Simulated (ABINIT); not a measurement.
# InS (Pnnm): a self-consistent loop beyond G0W0, cycle by cycle, part 3 of 3

Aim: iterate the self-energy on InS (Pnnm) and follow the gap from cycle to cycle.

ABINIT 10.8.3; LDA and many-body steps on it, plane waves. Known limits of the many-body steps: not at the basis limit; no spin-orbit coupling; coarse k mesh.

So far. Step 8 (evGW0, cycle 4): Against the cycle before, the gap moves by −0.003 eV. Step 11 (evGW, cycle 1): Against G0W0 in ABINIT (4×1×4 mesh, 155 bands, screening to 89.8 eV, Godby-Needs plasmon pole), the gap moves by +0.176 eV.

The database entry behind the starting cell differs from later determinations by our own check (old, unrefined inner coordinates), so it need not match the best structure at ambient conditions.

### Step 13. Screening, 4×1×4 mesh, 155 bands, screening to 89.8 eV

This step: RPA screening on LDA from quasiparticle energies, plane waves, norm-conserving pseudopotentials.

Contents of run.abi:

```
acell 3*1.0 Angstrom
rprim 
  4.443000000000 0.000000000000 0.000000000000
  0.000000000000 10.642000000000 0.000000000000
  0.000000000000 0.000000000000 3.940000000000
ntypat 2
znucl 49 16
natom 8
typat 1 1 1 1 2 2 2 2
xred 
  0.125000000000 0.121000000000 0.000000000000
  0.875000000000 0.879000000000 0.000000000000
  0.625000000000 0.379000000000 0.500000000000
  0.375000000000 0.621000000000 0.500000000000
  0.995000000000 0.355000000000 0.000000000000
  0.005000000000 0.645000000000 0.000000000000
  0.495000000000 0.145000000000 0.500000000000
  0.505000000000 0.855000000000 0.500000000000
pp_dirpath "pseudos"
pseudos "In.upf, S.upf"
ecut 33
ngkpt 4 1 4
nshiftk 1
shiftk 0 0 0
kptopt 1
chksymbreak 0
istwfk *1
occopt 1
irdwfk 1
optdriver 3
nband 155
ecuteps 3.3
inclvkb 2
awtr 1
symchi 1
irdqps 1
gwcalctyp 10
nqptdm 8
qptdm 
  0.2500000000 0.0000000000 0.0000000000
  0.5000000000 0.0000000000 0.0000000000
  0.0000000000 0.0000000000 0.2500000000
  0.2500000000 0.0000000000 0.2500000000
  0.5000000000 0.0000000000 0.2500000000
  0.0000000000 0.0000000000 0.5000000000
  0.2500000000 0.0000000000 0.5000000000
  0.5000000000 0.0000000000 0.5000000000
indata_prefix "in"
outdata_prefix "out"
tmpdata_prefix "tmp"
```

Contents of mrgscr.stdin:

```
2
merged
q0_SCR
out_SCR
1
```

The run is started by

```sh
$ OMP_NUM_THREADS=1 mpirun -n 4 abinit run.abi > log; mrgscr < mrgscr.stdin
```

Numbers of over 12 decimals in the logs are rounded to 6 here.

Log:

```text
.Version 10.8.3 of ABINIT. v10.8.2 released Aug 2026.

 Symmetries : space group Pn n m (# 58); Bravais oP (primitive ortho.)
[... echo of the input left out ...]
== DATASET  1 ==================================================================
-   mpi_nproc: 4, omp_nthreads: 1 (-1 if OMP is not activated)

--- !DatasetInfo
iteration_state: {dtset: 1, }
dimensions: {natom: 8, nkpt: 9, mband: 155, nsppol: 1, nspinor: 1, nspden: 1, mpw: 11428, }
cutoff_energies: {ecut:  33.0, pawecutdg:  -1.0, }
[...]
q-point number  1        q = ( 0.250000, 0.000000, 0.000000) [r.l.u.]
--------------------------------------------------------------------------------
[... chi0 elements left out ...]
  Average fulfillment of the sum rule on Im[epsilon] for q-point    2 :     43.40  [%]

--------------------------------------------------------------------------------
  q-point number  2        q = ( 0.500000, 0.000000, 0.000000) [r.l.u.]
--------------------------------------------------------------------------------
[... chi0 elements left out ...]
  Average fulfillment of the sum rule on Im[epsilon] for q-point    3 :     39.34  [%]

 [... 6 further q-points ...]
```

Run time: 2.9 min. Hardware: 4 MPI ranks of Arm Neoverse V1, shared host; peak memory 5.2 GiB; 12 min of CPU time.

Numbers from this step:

```yaml
plasma_frequency: 28.27 eV
plane_waves_in_the_screening_matrix: 353
```

This screening reads the quasiparticle levels of the cycle before.

### Step 14. evGW, cycle 2

This step: evGW on LDA, plane waves, norm-conserving pseudopotentials.

run.abi, as its differences from that of step 13:

```diff
@@ -29,12 +29,10 @@
 irdwfk 1
-optdriver 3
+optdriver 4
 nband 155
-ecuteps 3.3
-inclvkb 2
-awtr 1
-symchi 1
-irdqps 1
 gwcalctyp 10
-nqptdm 8
-qptdm 
+ecutsigx 33
+symsigma 1
+nkptgw 9
+kptgw 
+  0.0000000000 0.0000000000 0.0000000000
   0.2500000000 0.0000000000 0.0000000000
@@ -47,2 +45,16 @@
   0.5000000000 0.0000000000 0.5000000000
+bdgw 
+  41 60
+  41 60
+  41 60
+  41 60
+  41 60
+  41 60
+  41 60
+  41 60
+  41 60
+ecuteps 3.3
+irdscr 1
+ppmodel 1
+irdqps 1
 indata_prefix "in"
```

The run is started by

```sh
$ OMP_NUM_THREADS=1 mpirun -n 4 abinit run.abi > log
```

Log:

```text
.Version 10.8.3 of ABINIT. v10.8.2 released Aug 2026.

 Symmetries : space group Pn n m (# 58); Bravais oP (primitive ortho.)
[... echo of the input left out ...]
== DATASET  1 ==================================================================
-   mpi_nproc: 4, omp_nthreads: 1 (-1 if OMP is not activated)

--- !DatasetInfo
iteration_state: {dtset: 1, }
dimensions: {natom: 8, nkpt: 9, mband: 155, nsppol: 1, nspinor: 1, nspden: 1, mpw: 11428, }
cutoff_energies: {ecut:  33.0, pawecutdg:  -1.0, }
[...]
.  kptgw no:  3; Maximum DeltaE = (  -0.009  -0.001) for band index:  1
[...]
.  kptgw no:  8; Maximum DeltaE = (  -0.002  -0.000) for band index:  6
.  kptgw no:  9; Maximum DeltaE = (  -0.002   0.001) for band index:  3

== END DATASET(S) ==============================================================
================================================================================

 -outvars: echo values of variables after computation  --------
           etotal      0.0000000000E+00
            nband         155
             nkpt           9
          spgroup          58
 [... the other variables as echoed above ...]

 Calculation completed.
```

The job ended after 9.9 min (4 MPI ranks; peak memory 6.7 GiB).

This step gave:

```yaml
quasiparticle_gap_on_the_mesh: 2.45 eV
gap_of_the_density_functional_on_the_mesh: 1.442 eV
k_of_the_valence_top: 0.5, 0, 0
k_of_the_conduction_bottom: 0, 0, 0
least_direct_quasiparticle_gap_on_the_computed_points: 3.005 eV
```

Against the cycle before, the gap moves by +0.002 eV.

### Step 15. Side by side

Times are wall times on 4 MPI ranks of Arm Neoverse V1, shared host, good to a factor of about two. A run's time includes the screening step that it read.

```
           run   mesh  bands  screening cutoff (eV)  DFT gap (eV)  gap on the mesh (eV)  direct (eV)  ε∞ used     time
          G0W0  4×1×4    155                   89.8         1.442                 2.272        2.827     8.46  6.3 min
evGW0, cycle 1  4×1×4    155                   89.8         1.442                 2.485        3.015     8.46   16 min
evGW0, cycle 2  4×1×4    155                   89.8         1.442                 2.333        2.875     8.46   16 min
evGW0, cycle 3  4×1×4    155                   89.8         1.442                 2.355        2.895     8.46   16 min
evGW0, cycle 4  4×1×4    155                   89.8         1.442                 2.352        2.892     8.46   16 min
 evGW, cycle 1  4×1×4    155                   89.8         1.442                 2.448        3.003     7.05   16 min
 evGW, cycle 2  4×1×4    155                   89.8         1.442                 2.450        3.005     6.92   16 min
```

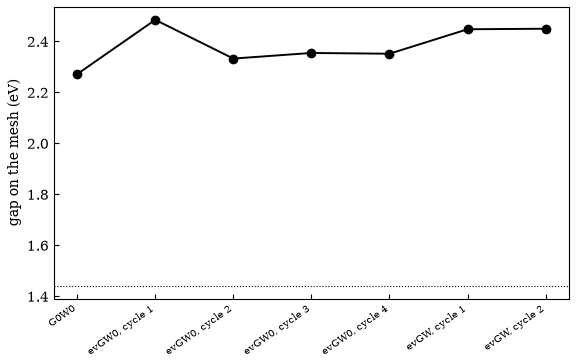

The gap through the cycles; the dotted line is the starting gap.

### Step 16. Outcome

```json
{
  "G0W0": "2.272 eV",
  "evGW0, cycle 1": "2.485 eV",
  "evGW0, cycle 2": "2.333 eV",
  "evGW0, cycle 3": "2.355 eV",
  "evGW0, cycle 4": "2.352 eV",
  "evGW, cycle 1": "2.448 eV",
  "evGW, cycle 2": "2.450 eV",
  "known limits": "not at the basis limit; no spin-orbit coupling; coarse k mesh"
}
```

Only the bands that the input lists are updated; the others, empty or deep, keep the functional's energies or take a rigid shift. The evGW loop starts from the last levels of evGW0, so its cycles and time come on top of those. evGW0 ends at 2.35 eV, +0.08 eV from G0W0, after 4 cycles that took 40 min beside the first screening; the last moved the gap by 0.003 eV. evGW ends at 2.45 eV, +0.18 eV from G0W0, after 2 cycles that took 32 min beside the first screening; the last moved the gap by 0.002 eV. The first cycle of evGW0 takes the full correction, without the factor Z, so it overshoots the one-shot value. Bands and cutoff are finite, so the gap is not at the basis limit. The miss can reach some tenths of an eV and take either sign; the mesh is an error of its own. A denser mesh or path gives a starting gap of 0.55 eV: the GW mesh misses a band edge, so its gaps are not the fundamental one. The 4×1×4 mesh is coarse for this cell, which bears on the long-range parts of exchange and screening. In the updated screening the q = 0 part is built from Kohn-Sham bands under a rigid shift, the other q from the quasiparticle levels. The many-body steps are scalar-relativistic: spin-orbit coupling is not in them.

[Paths, hosts, dates, memory and timing lines, banners, echoed tables and standing remarks are left out of the program output.]

[Logs are printed without paths, hosts, clocks, repeated set-up lines and the standing remarks that a program may print on its own settings, such as how far it seeks lower states.]

[Runs of the session that timed out or met a known fault of the program may be left out.]

[Hosts, paths, dates, database ids (printed as entryN), source tags and the programs' standing remarks are cut or masked in the printed files.]

[G0W0 gaps are taken among the corrected bands and points alone; a level outside them can change the order at an edge.]

[Where the unnamed code stands beside ABINIT at settings called matched, ABINIT's density can come from a denser mesh and the files from another edition; pairs whose starting gaps differed by over 0.03 eV were left out, so agreement reads better than it is.]
